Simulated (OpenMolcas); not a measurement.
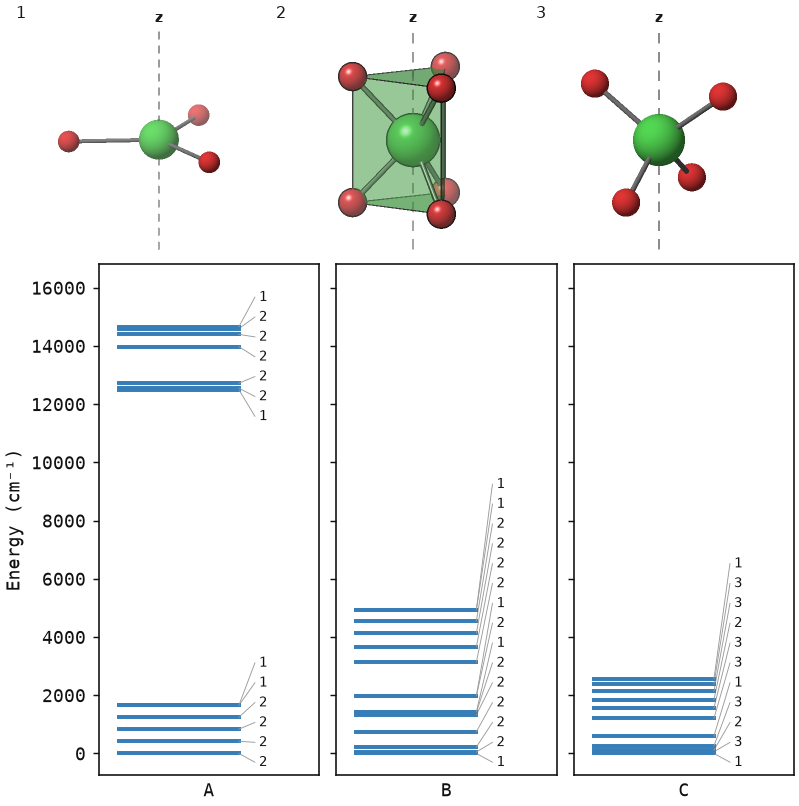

Ni⁴⁺ (3d⁶) among point charges in three arrangements (top) and its lowest levels in each (bottom, numbers are degeneracies). Level of the calculation: state-averaged CASSCF, active space 6 electrons in the shell 3d, basis ANO-RCC-VDZP, DKH2 scalar Hamiltonian, spin-orbit coupling by RASSI with atomic mean-field integrals (OpenMolcas).

(1) 3 point charges of −1.5 e at 2.26 Å, arranged as: trigonal planar (D3h)
(2) 6 point charges of −2 e at 1.62 Å, arranged as: trigonal prism (D3h), axial distortion 0.88
(3) 4 point charges of −0.98 e at 1.69 Å, arranged as: tetrahedron (Td)

**Match the level schemes to the arrangements.**

A is (2). The ground level is E, doubly degenerate, 100 % from states of spin multiplicity 5. Its principal g values are 0.00, 0.00 and 12.00, easy-axis. The next level lies at 421 cm⁻¹. B is (1). The ground level is A₁, non-degenerate, 100 % from states of spin multiplicity 5. The next level lies at 51 cm⁻¹ (E). C is (3). The ground level is A₁, non-degenerate, 100 % from states of spin multiplicity 5. The next level lies at 59 cm⁻¹ (T₁).

Known limits: point charges lack covalency, field too small at true ligand charges.

Time and hardware: 3 timed runs behind this needed 23 to 29 s of wall time each, on one thread (processor not recorded). Launch command: `OMP_NUM_THREADS=1 MOLCAS_MEM=1689 MOLCAS_PROJECT=a pymolcas a.inp > a.log`.
